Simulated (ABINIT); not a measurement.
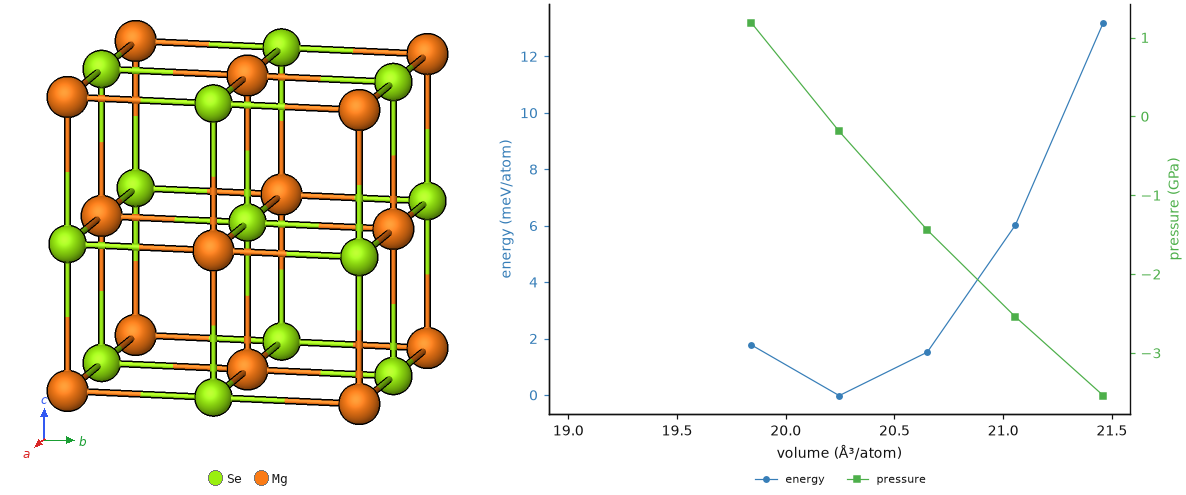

Plotted: energy and pressure against volume for MgSe, space group Fm-3m (No. 225). The conventional cell is drawn beside the plot.

The given structure:
```cif
data_structure
_symmetry_space_group_name_H-M 'P 1'
_symmetry_Int_Tables_number 1
_cell_length_a 3.8544
_cell_length_b 3.8544
_cell_length_c 3.8544
_cell_angle_alpha 60.000
_cell_angle_beta 60.000
_cell_angle_gamma 60.000
_cell_volume 40.49
loop_
_atom_site_label
_atom_site_type_symbol
_atom_site_fract_x
_atom_site_fract_y
_atom_site_fract_z
_atom_site_occupancy
Se1 Se 0.50000 0.50000 0.50000 1
Mg1 Mg 0.00000 0.00000 0.00000 1
```

Calculation (ABINIT 10.8.3): plane-wave DFT, no spin polarisation; energies at scaled volumes of the given cell, shape and fractions fixed, counted from the fit's minimum, third-order Birch-Murnaghan fit. Level: PBEsol.

- k mesh: 8×8×8
- occupations: Fermi–Dirac
- smearing width: 0.05 eV
- potentials: JTH PAW PBE v2.0
- wave cutoff: 517 eV
- program settings: ecut fine grid 1034.03 eV

The points at volume 19.03 Å³/atom and 19.44 Å³/atom are left out of the plot. What values does the calculation give there?

```
volume (Å³/atom)  energy (meV/atom)  pressure (GPa)
           19.03              17.09            4.37
           19.44               7.52            2.71
```

Caveats: pressures at fixed basis lie under the slope of the energies.

The PBEsol equation of state behind this (2 atoms in its input) took 85 s on one thread of Arm Neoverse V2. The command was `abinit run.abi > log 2>&1`. The host was shared with other jobs, which can slow a run.
